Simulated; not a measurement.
Sn$_{15}$IrO$_{32}$ (charge +1): geometry relaxation (part 1 of 4)

Sn$_{15}$IrO$_{32}$ (defect cell, 48 atoms in the cell, total charge +1), computed with DFT PBE, scalar-relativistic, plane waves, PAW, spin-polarised.

The structure derives from a Materials Project entry. It belongs to a series of runs on one base structure; here: Ir on a Sn site (c), charge +1, atoms relaxed at the host's cell.

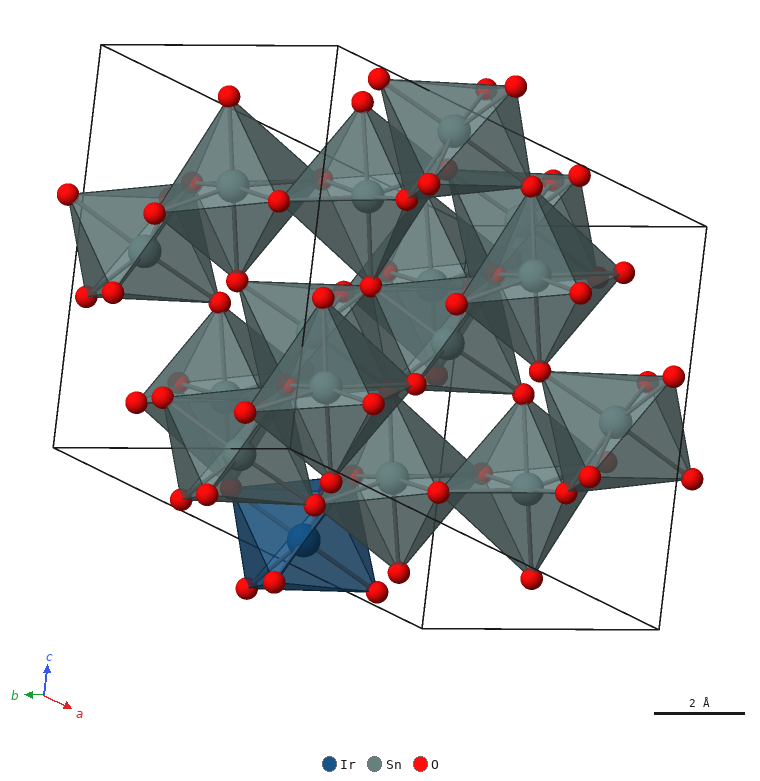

*The input geometry (polyhedral view of the cell of the calculation, seen at an oblique angle; polyhedra are completed across the faces of the cell). An atom can appear more than once, as a periodic image.*

Input file:
```yaml
crystal:
  lattice:
    - [-4.7892441572, 5.8241797358, 5.3055797788]
    - [-4.7892441572, -5.8241797358, -5.3055797788]
    - [4.7892441572, -5.8241797358, 5.3055797788]
  atoms:
    - { symbol: Ir, position: [0.625, 0.9257313793, 0.0507313793], spin: 2.0 }
    - { symbol: Sn, position: [0.125, 0.9182567445, 0.5432567445] }
    - { symbol: Sn, position: [0.125, 0.416357269, 0.041357269] }
    - { symbol: Sn, position: [0.625, 0.4160327411, 0.5410327411] }
    - { symbol: Sn, position: [0.1288218416, 0.5852461113, 0.7081604639] }
    - { symbol: Sn, position: [0.6265885131, 0.5853319606, 0.2073034459] }
    - { symbol: Sn, position: [0.6234114869, 0.0807149327, 0.7087434475] }
    - { symbol: Sn, position: [0.1211781584, 0.0793386223, 0.2064242697] }
    - { symbol: Sn, position: [0.3745674806, 0.0834203002, 0.9563503149] }
    - { symbol: Sn, position: [0.8754325194, 0.0817828343, 0.4588528196] }
    - { symbol: Sn, position: [0.8754978276, 0.5810353224, 0.9561604559] }
    - { symbol: Sn, position: [0.3745021724, 0.5806626284, 0.4555374948] }
    - { symbol: Sn, position: [0.3761682193, 0.9170106437, 0.2937527656] }
    - { symbol: Sn, position: [0.8706316379, 0.9157263282, 0.7931495701] }
    - { symbol: Sn, position: [0.8738317807, 0.4175845463, 0.2908424244] }
    - { symbol: Sn, position: [0.3793683621, 0.4225179322, 0.7950946903] }
    - { symbol: O, position: [0.173208175, 0.8316398167, 0.7353318196] }
    - { symbol: O, position: [0.6753856852, 0.8336839793, 0.2341745496] }
    - { symbol: O, position: [0.6742666898, 0.3304553973, 0.734545871] }
    - { symbol: O, position: [0.1722138447, 0.3293621727, 0.2342723985] }
    - { symbol: O, position: [0.8367193755, 0.9388669441, 0.0171292681] }
    - { symbol: O, position: [0.344795699, 0.937594137, 0.5140824138] }
    - { symbol: O, position: [0.3466349596, 0.4388213081, 0.0143464383] }
    - { symbol: O, position: [0.8472320874, 0.4379350405, 0.5141207276] }
    - { symbol: O, position: [0.4132806245, 0.6804098925, 0.8521475686] }
    - { symbol: O, position: [0.905204301, 0.6692867149, 0.342798438] }
    - { symbol: O, position: [0.9033650404, 0.1677114787, 0.8421863485] }
    - { symbol: O, position: [0.4027679126, 0.1668886402, 0.3407029531] }
    - { symbol: O, position: [0.5746143148, 0.0587888644, 0.9082982941] }
    - { symbol: O, position: [0.076791825, 0.0621236446, 0.4084316417] }
    - { symbol: O, position: [0.0777861553, 0.5620585538, 0.9071483279] }
    - { symbol: O, position: [0.5757333102, 0.5602791812, 0.4061887075] }
    - { symbol: O, position: [0.4307306268, 0.9385849384, 0.0928114296] }
    - { symbol: O, position: [0.9234289409, 0.9381229905, 0.5938034144] }
    - { symbol: O, position: [0.924093329, 0.4374399787, 0.0916116586] }
    - { symbol: O, position: [0.4250955685, 0.4395046393, 0.5931790691] }
    - { symbol: O, position: [0.5951206794, 0.3315817695, 0.1579941932] }
    - { symbol: O, position: [0.0993595398, 0.3344198215, 0.6576580819] }
    - { symbol: O, position: [0.0968868911, 0.8303519804, 0.1555436517] }
    - { symbol: O, position: [0.5937458976, 0.8298753832, 0.6533224108] }
    - { symbol: O, position: [0.1506404602, 0.0582985421, 0.9850602816] }
    - { symbol: O, position: [0.6548793206, 0.0628735138, 0.4864610901] }
    - { symbol: O, position: [0.6562541024, 0.5595765133, 0.9861294856] }
    - { symbol: O, position: [0.1531131089, 0.5586567606, 0.4834650893] }
    - { symbol: O, position: [0.8192693732, 0.1620808028, 0.2578543116] }
    - { symbol: O, position: [0.3265710591, 0.1703744735, 0.7646940496] }
    - { symbol: O, position: [0.325906671, 0.6675183296, 0.2633466498] }
    - { symbol: O, position: [0.8249044315, 0.6680835006, 0.7644090708] }
  host:
    lattice:
      - [4.7892441572, 0.0, 0.0]
      - [0.0, 5.8241797358, 0.0]
      - [0.0, 0.0, 5.3055797788]
    atoms:
      - { symbol: Sn, position: [0.5, 0.6651682922, 0.75] }
      - { symbol: Sn, position: [0.0, 0.8348317078, 0.25] }
      - { symbol: Sn, position: [0.5, 0.3348317078, 0.25] }
      - { symbol: Sn, position: [0.0, 0.1651682922, 0.75] }
      - { symbol: O, position: [0.7301375858, 0.6070668389, 0.0781721786] }
      - { symbol: O, position: [0.2301375858, 0.8929331611, 0.9218278214] }
      - { symbol: O, position: [0.7698624142, 0.8929331611, 0.5781721786] }
      - { symbol: O, position: [0.2698624142, 0.6070668389, 0.4218278214] }
      - { symbol: O, position: [0.7301375858, 0.3929331611, 0.5781721786] }
      - { symbol: O, position: [0.2301375858, 0.1070668389, 0.4218278214] }
      - { symbol: O, position: [0.7698624142, 0.1070668389, 0.0781721786] }
      - { symbol: O, position: [0.2698624142, 0.3929331611, 0.9218278214] }
total_charge: 1
basis:
  ecutwfc: 420
  xc_grid: 2
kpoints:
  mp_grid: { grid: [2, 2, 2], shift: [0.5, 0.5, 0.5] }
hamiltonian:
  xc: pbe
scf:
  occupations: { method: gaussian, width: 0.01 }
output:
  forces: true
  stress: false
  eigenvalues: true
  populations: true
  charged_corrections:
    defect_position: [0.625, 0.91741585, 0.04241585]
    epsilon: [[13.8612, 0.0, 0.0], [0.0, 13.3865, 0.0], [0.0, 0.0, 13.2159]]
  write_density: true
  write_potential: true
  elf: true
  volumetric_format: npy
magnetization:
  spin_polarized: true
relax:
  adjacent_minimum: "off"
  f_tol: 0.025
  max_steps: 45
```

Machine: 4 threads of Intel Xeon (Sapphire Rapids), 16 GiB of memory available, shared host.

Run as:
```bash
dft run input.yaml --threads 4 --pin off --max-ram 10240MiB --backend cpu --events-out ev --progress --plain --runs-dir out
```

What the program printed:
```
Engine: dft, x86_64-unknown-linux-gnu
Pseudopotentials: kind: paw
Pseudopotential: Ir, paw, valence charge 17, recommended cutoff 420 eV (normal), Ir.paw
Pseudopotential: Sn, paw, valence charge 14, recommended cutoff 420 eV (normal), Sn.paw
Pseudopotential: O, paw, valence charge 6, recommended cutoff 420 eV (normal), O.paw
Functional definition: PBE
  parameter kappa = 0.804
  parameter beta = 0.06672455060314922
  exchange = pbe_x(kappa = kappa, mu = beta*pi^2/3)
  correlation = pbe_c(beta = beta)
Crystal: 48 atoms, lattice volume = 591.963 Å³
Basis set: ecut = 420 eV, 11607 PW (Γ), exchange–correlation on 128×128×128 points (8 copies of the dense FFT grid, shifted against one another)
Bands: 258, of which v1, the nominal top of the filled ones, is band 209 counted from 1 (208 counted from 0)
Symmetry: 2 space group operations
Space group: C2 (ITA 5), of the structure as read, at distance tolerance 8.4e-5 Å
Magnetic group: BNS 5.13 (UNI 20), of the structure as read, at distance tolerance 8.4e-5 Å
k-points: 4 of 8 (time reversal used)
Non-local potential: Ir, projectors of the file, l = 0: 3, l = 1: 2, l = 2: 2, l = 3: 1
Non-local potential: Sn, projectors of the file, l = 0: 2, l = 1: 2, l = 2: 2, l = 3: 2
Non-local potential: O, projectors of the file, l = 0: 2, l = 1: 2, l = 2: 1
PAW form: soft (Blöchl's): semilocal exchange-correlation on the pseudo side does not see the compensation charge
PAW one-centre angular grid: Ir, 590 points (default); XC on 64 Gauss nodes
PAW one-centre angular grid: Sn, 590 points (default); XC on 64 Gauss nodes
PAW one-centre angular grid: O, 110 points (default); XC on 64 Gauss nodes
Initial density: superposition of atomic densities (chi_scale 0.1, normalization cell, long waves kept (reshape's long-wave potential 0.06 eV rms))
Starting moments: Σ|m| = 2 μB on 1 of 48 sites
Initial wavefunctions: pseudopotential atomic-orbital guess
Functional: x = pbe(κ = 0.804, μ = 0.2195149727645171), c = pbe(β = 0.06672455060314922)
SCF iter   1: F=—  HF=-120468.693931 eV  |F-HF|=—  |Δ(HF+E_count)|=         —  Δρ=4.51e-2 (↑4.51e-2 ↓4.30e-2)  dr2=3.31e1  dr2_m=2.18e-1  M=2.000 μB ∫|m|=2.117 μB  β_m=0.30  ethr=3.10e-3  ⟨swp⟩=5.0  Hψ=7423  notcnv=0  defer=142
Mixer restart at iter 1: flushing history
preconditioner: auto → Resta (q_TF=auto, 2.575 Å⁻¹)  ε∞=3.6  [insulator: Δε(μ)=0.013 eV  Ē_g=19.179 eV  σ=0.010 eV  W_gap=0.53  n_scr=170 (ndim 8)  ℏωp=30.9 eV  f_vac=0.000  D(μ)=50.51/eV (n_scr^D=592)  ε∞_Penn≈3.6]
spin=Collinear: Resta preconditioning applied to the charge; magnetization (m = ρ↑ − ρ↓) channel mixes plain (no charge-response kernel on spin).
SCF iter   2: F=—  HF=-120462.979460 eV  |F-HF|=—  |Δ(HF+E_count)|=    5.71e0  Δρ=2.92e-2 (↑2.92e-2 ↓2.78e-2)  dr2=1.16e1  dr2_m=1.44e-1  M=2.000 μB ∫|m|=2.116 μB  β_m=0.50  ethr=3.10e-3  ⟨swp⟩=2.8  Hψ=3205  notcnv=0  defer=344
preconditioner: auto → Kerker (q_TF=auto, 2.575 Å⁻¹)  [metal: Δε(μ)=0.001 eV  Ē_g=19.021 eV  σ=0.010 eV  W_gap=0.07  n_scr=170 (ndim 8)  ℏωp=30.9 eV  f_vac=0.003  D(μ)=38.25/eV (n_scr^D=390)]
spin=Collinear: Kerker preconditioning applied to the charge; magnetization (m = ρ↑ − ρ↓) channel mixes plain (no charge-response kernel on spin).
SCF iter   3: F=—  HF=-120460.489638 eV  |F-HF|=—  |Δ(HF+E_count)|=    2.49e0  Δρ=9.97e-3 (↑9.18e-3 ↓9.97e-3)  dr2=1.18e0  dr2_m=4.58e-2  M=2.000 μB ∫|m|=2.104 μB  β_m=0.65  ethr=2.78e-3  ⟨swp⟩=3.0  Hψ=4025  notcnv=0  defer=344
SCF iter   4: F=—  HF=-120460.446755 eV  |F-HF|=—  |Δ(HF+E_count)|=   4.29e-2  Δρ=2.15e-3 (↑2.15e-3 ↓2.13e-3)  dr2=1.34e-1  dr2_m=4.43e-3  M=2.000 μB ∫|m|=2.095 μB  β_m=0.75  ethr=2.83e-4  ⟨swp⟩=2.0  Hψ=3811  notcnv=0  defer=344
preconditioner: auto → Resta (q_TF=auto, 2.575 Å⁻¹)  ε∞=3.7  [insulator: Δε(μ)=0.135 eV  Ē_g=18.706 eV  σ=0.010 eV  W_gap=1.00  n_scr=170 (ndim 8)  ℏωp=30.9 eV  f_vac=0.021  D(μ)=0.00/eV (n_scr^D=0)  ε∞_Penn≈3.7]
spin=Collinear: Resta preconditioning applied to the charge; magnetization (m = ρ↑ − ρ↓) channel mixes plain (no charge-response kernel on spin).
SCF iter   5: F=—  HF=-120460.468510 eV  |F-HF|=—  |Δ(HF+E_count)|=         —  Δρ=1.24e-3 (↑1.13e-3 ↓1.24e-3)  dr2=2.53e-2  dr2_m=5.74e-4  M=2.000 μB ∫|m|=2.087 μB  β_m=0.75  ethr=3.21e-5  ⟨swp⟩=2.0  Hψ=3092  notcnv=0  defer=344
Mixer restart at iter 5: flushing history
SCF iter   6: F=—  HF=-120460.485046 eV  |F-HF|=—  |Δ(HF+E_count)|=   1.65e-2  Δρ=6.47e-4 (↑6.47e-4 ↓5.94e-4)  dr2=8.35e-3  dr2_m=9.33e-5  M=2.000 μB ∫|m|=2.087 μB  β_m=0.75  ethr=6.04e-6  ⟨swp⟩=2.0  Hψ=4088  notcnv=0  defer=344
SCF iter   7: F=—  HF=-120460.486781 eV  |F-HF|=—  |Δ(HF+E_count)|=   1.73e-3  Δρ=4.41e-4 (↑4.21e-4 ↓4.41e-4)  dr2=4.33e-3  dr2_m=1.83e-5  M=2.000 μB ∫|m|=2.087 μB  β_m=0.72  ethr=2.00e-6  ⟨swp⟩=2.0  Hψ=3055  notcnv=0  defer=344
SCF iter   8: F=—  HF=-120460.487533 eV  |F-HF|=—  |Δ(HF+E_count)|=   7.52e-4  Δρ=1.32e-4 (↑1.29e-4 ↓1.32e-4)  dr2=4.07e-4  dr2_m=5.77e-7  M=2.000 μB ∫|m|=2.086 μB  β_m=0.69  ethr=1.04e-6  ⟨swp⟩=2.0  Hψ=2793  notcnv=0  defer=344
SCF iter   9: F=—  HF=-120460.487680 eV  |F-HF|=—  |Δ(HF+E_count)|=   1.47e-4  Δρ=3.88e-5 (↑3.84e-5 ↓3.88e-5)  dr2=2.82e-5  dr2_m=6.19e-7  M=2.000 μB ∫|m|=2.086 μB  β_m=0.76  ethr=9.73e-8  ⟨swp⟩=2.0  Hψ=2845  notcnv=0  defer=344
SCF iter  10: F=—  HF=-120460.487721 eV  |F-HF|=—  |Δ(HF+E_count)|=   4.08e-5  Δρ=2.34e-5 (↑2.23e-5 ↓2.34e-5)  dr2=1.09e-5  dr2_m=8.32e-8  M=2.000 μB ∫|m|=2.086 μB  β_m=0.69  ethr=6.75e-9  ⟨swp⟩=2.0  Hψ=3728  notcnv=0  defer=344
SCF iter  11: F=-120460.487724 eV  HF=-120460.487724 eV  |F-HF|=3.81e-7  |Δ(HF+E_count)|=   2.51e-6  Δρ=7.79e-6 (↑7.79e-6 ↓7.19e-6)  dr2=1.22e-6  dr2_m=1.29e-8  M=2.000 μB ∫|m|=2.086 μB  ethr=2.60e-9  ⟨swp⟩=16.8  Hψ=19552  notcnv=0
SCF 1 converged in 11 iterations: F = -120460.487724 eV  dr2 = 1.22e-6
  greatest PAW one-centre occupation: 1.000 electrons in one spin orbital (limit 2), on the Ir atom at site 0 (counted from 0), in its partial waves of l = 0
relax step   1: F+E_penalty+E_count = -120460.48772396 eV  Δ(F+E_penalty+E_count) = +0.000e0 eV  max|allowed force component| = 9.819e-1 eV/Å  Δτ_max = 0.0000 Å  (11 SCF iters, dr2 threshold 1.56e-5 eV, accepted)
Initial density: handed on by an earlier stage of this run
Starting moments: Σ|m| = 2 μB on 1 of 48 sites; this step starts from the density that it was given
Initial wavefunctions: those handed on with the density
iter 1 solved again at ethr=1.50e-5 eV; its pass at ethr=3.10e-3 eV (dr2=6.28e-2 eV) is discarded
SCF iter   1: F=—  HF=-120460.677207 eV  |F-HF|=—  |Δ(HF+E_count)|=         —  Δρ=2.80e-3 (↑2.80e-3 ↓2.41e-3)  dr2=6.25e-2  dr2_m=2.99e-3  M=2.000 μB ∫|m|=2.084 μB  β_m=0.65  ethr=1.50e-5  ⟨swp⟩=2.0  Hψ=6094  notcnv=0  defer=344
preconditioner: auto → Resta (q_TF=auto, 2.575 Å⁻¹)  ε∞=3.7  [insulator: Δε(μ)=0.133 eV  Ē_g=18.699 eV  σ=0.010 eV  W_gap=1.00  n_scr=170 (ndim 8)  ℏωp=30.9 eV  f_vac=0.033  D(μ)=0.00/eV (n_scr^D=0)  ε∞_Penn≈3.7]
spin=Collinear: Resta preconditioning applied to the charge; magnetization (m = ρ↑ − ρ↓) channel mixes plain (no charge-response kernel on spin).
SCF iter   2: F=—  HF=-120460.660257 eV  |F-HF|=—  |Δ(HF+E_count)|=   1.70e-2  Δρ=9.62e-4 (↑9.62e-4 ↓8.56e-4)  dr2=8.02e-3  dr2_m=5.35e-4  M=2.000 μB ∫|m|=2.083 μB  β_m=0.56  ethr=1.49e-5  ⟨swp⟩=2.0  Hψ=3752  notcnv=0  defer=344
SCF iter   3: F=—  HF=-120460.659928 eV  |F-HF|=—  |Δ(HF+E_count)|=   3.29e-4  Δρ=3.64e-4 (↑3.64e-4 ↓3.38e-4)  dr2=1.91e-3  dr2_m=9.00e-5  M=2.000 μB ∫|m|=2.082 μB  β_m=0.60  ethr=1.92e-6  ⟨swp⟩=2.0  Hψ=2783  notcnv=0  defer=344
SCF iter   4: F=—  HF=-120460.659949 eV  |F-HF|=—  |Δ(HF+E_count)|=   2.16e-5  Δρ=1.49e-4 (↑1.49e-4 ↓1.48e-4)  dr2=4.55e-4  dr2_m=8.62e-6  M=2.000 μB ∫|m|=2.081 μB  β_m=0.60  ethr=4.57e-7  ⟨swp⟩=2.0  Hψ=2752  notcnv=0  defer=344
SCF iter   5: F=—  HF=-120460.659930 eV  |F-HF|=—  |Δ(HF+E_count)|=   1.94e-5  Δρ=4.14e-5 (↑3.79e-5 ↓4.14e-5)  dr2=3.68e-5  dr2_m=8.77e-7  M=2.000 μB ∫|m|=2.081 μB  β_m=0.71  ethr=1.09e-7  ⟨swp⟩=2.0  Hψ=2811  notcnv=0  defer=344
SCF iter   6: F=-120460.659939 eV  HF=-120460.659945 eV  |F-HF|=6.56e-6  |Δ(HF+E_count)|=   1.50e-5  Δρ=2.58e-5 (↑2.05e-5 ↓2.58e-5)  dr2=1.26e-5  dr2_m=4.16e-7  M=2.000 μB ∫|m|=2.081 μB  ethr=8.80e-9  ⟨swp⟩=16.8  Hψ=17669  notcnv=0
SCF 2 converged in 6 iterations: F = -120460.659939 eV  dr2 = 1.26e-5
[... from here on the iterations of each SCF are left out, up to the last one ...]
relax step   2: F+E_penalty+E_count = -120460.65993850 eV  Δ(F+E_penalty+E_count) = -1.722e-1 eV  max|allowed force component| = 3.175e-1 eV/Å  Δτ_max = 0.0472 Å  (6 SCF iters, dr2 threshold 6.03e-5 eV, accepted)
preconditioner: auto → Resta (q_TF=auto, 2.575 Å⁻¹)  ε∞=3.7  [insulator: Δε(μ)=0.128 eV  Ē_g=18.695 eV  σ=0.010 eV  W_gap=1.00  n_scr=170 (ndim 8)  ℏωp=30.9 eV  f_vac=0.033  D(μ)=0.00/eV (n_scr^D=0)  ε∞_Penn≈3.7]
spin=Collinear: Resta preconditioning applied to the charge; magnetization (m = ρ↑ − ρ↓) channel mixes plain (no charge-response kernel on spin).
SCF 3 converged in 7 iterations: F = -120460.677418 eV  dr2 = 1.55e-6
relax step   3: F+E_penalty+E_count = -120460.67741801 eV  Δ(F+E_penalty+E_count) = -1.748e-2 eV  max|allowed force component| = 7.299e-2 eV/Å  Δτ_max = 0.0213 Å  (7 SCF iters, dr2 threshold 6.30e-6 eV, accepted)
preconditioner: auto → Resta (q_TF=auto, 2.575 Å⁻¹)  ε∞=3.7  [insulator: Δε(μ)=0.129 eV  Ē_g=18.693 eV  σ=0.010 eV  W_gap=1.00  n_scr=170 (ndim 8)  ℏωp=30.9 eV  f_vac=0.033  D(μ)=0.00/eV (n_scr^D=0)  ε∞_Penn≈3.7]
spin=Collinear: Resta preconditioning applied to the charge; magnetization (m = ρ↑ − ρ↓) channel mixes plain (no charge-response kernel on spin).
SCF 4 converged in 8 iterations: F = -120460.676122 eV  dr2 = 6.02e-8
relax step   4: F+E_penalty+E_count = -120460.67612200 eV  Δ(F+E_penalty+E_count) = +1.296e-3 eV  max|allowed force component| = 2.199e-1 eV/Å  Δτ_max = 0.0128 Å  (8 SCF iters, rejected (line search))
SCF iter   1: F=—  HF=-120460.679345 eV  |F-HF|=—  |Δ(HF+E_count)|=         —  Δρ=7.25e-4 (↑7.25e-4 ↓6.64e-4)  dr2=3.06e-3  dr2_m=4.19e-4  M=2.000 μB ∫|m|=2.081 μB  β_m=0.65  ethr=7.58e-6  ⟨swp⟩=3.0  Hψ=3911  notcnv=0  defer=344
preconditioner: auto → Resta (q_TF=auto, 2.575 Å⁻¹)  ε∞=3.7  [insulator: Δε(μ)=0.126 eV  Ē_g=18.694 eV  σ=0.010 eV  W_gap=1.00  n_scr=170 (ndim 8)  ℏωp=30.9 eV  f_vac=0.033  D(μ)=0.00/eV (n_scr^D=0)  ε∞_Penn≈3.7]
spin=Collinear: Resta preconditioning applied to the charge; magnetization (m = ρ↑ − ρ↓) channel mixes plain (no charge-response kernel on spin).
SCF iter   2: F=—  HF=-120460.679602 eV  |F-HF|=—  |Δ(HF+E_count)|=   2.58e-4  Δρ=2.62e-4 (↑2.62e-4 ↓2.39e-4)  dr2=4.19e-4  dr2_m=6.52e-5  M=2.000 μB ∫|m|=2.080 μB  β_m=0.59  ethr=7.31e-7  ⟨swp⟩=2.0  Hψ=3469  notcnv=0  defer=344
SCF iter   3: F=—  HF=-120460.679668 eV  |F-HF|=—  |Δ(HF+E_count)|=   6.51e-5  Δρ=8.92e-5 (↑8.92e-5 ↓8.69e-5)  dr2=1.00e-4  dr2_m=5.50e-6  M=2.000 μB ∫|m|=2.080 μB  β_m=0.60  ethr=1.00e-7  ⟨swp⟩=2.0  Hψ=3728  notcnv=0  defer=344
SCF iter   4: F=—  HF=-120460.679669 eV  |F-HF|=—  |Δ(HF+E_count)|=   1.78e-6  Δρ=2.95e-5 (↑2.91e-5 ↓2.95e-5)  dr2=1.80e-5  dr2_m=4.24e-7  M=2.000 μB ∫|m|=2.080 μB  β_m=0.64  ethr=2.40e-8  ⟨swp⟩=2.0  Hψ=2713  notcnv=0  defer=344
SCF iter   5: F=—  HF=-120460.679670 eV  |F-HF|=—  |Δ(HF+E_count)|=   8.84e-7  Δρ=8.65e-6 (↑8.47e-6 ↓8.65e-6)  dr2=1.74e-6  dr2_m=2.69e-8  M=2.000 μB ∫|m|=2.080 μB  β_m=0.74  ethr=4.31e-9  ⟨swp⟩=2.0  Hψ=2485  notcnv=0  defer=344
SCF iter   6: F=—  HF=-120460.679671 eV  |F-HF|=—  |Δ(HF+E_count)|=   5.95e-7  Δρ=5.61e-6 (↑5.46e-6 ↓5.61e-6)  dr2=6.12e-7  dr2_m=2.50e-9  M=2.000 μB ∫|m|=2.080 μB  β_m=0.63  ethr=4.17e-10  ⟨swp⟩=2.0  Hψ=2913  notcnv=0  defer=344
SCF iter   7: F=-120460.679671 eV  HF=-120460.679671 eV  |F-HF|=5.82e-9  |Δ(HF+E_count)|=   3.92e-8  Δρ=1.66e-6 (↑1.51e-6 ↓1.66e-6)  dr2=4.90e-8  dr2_m=1.05e-9  M=2.000 μB ∫|m|=2.080 μB  ethr=2.39e-11  ⟨swp⟩=13.6  Hψ=14693  notcnv=0
SCF 5 converged in 7 iterations: F = -120460.679671 eV  dr2 = 4.90e-8
relax step   5: F+E_penalty+E_count = -120460.67967074 eV  Δ(F+E_penalty+E_count) = -2.253e-3 eV  max|allowed force component| = 1.186e-2 eV/Å  Δτ_max = 0.0060 Å  (7 SCF iters, accepted)
```

Time and hardware: the PBE relaxation behind this (48 atoms in its input) took 3.7 min on 4 threads of Intel Xeon Platinum 8488C (Sapphire Rapids). The machine was shared, and the program was a development build.
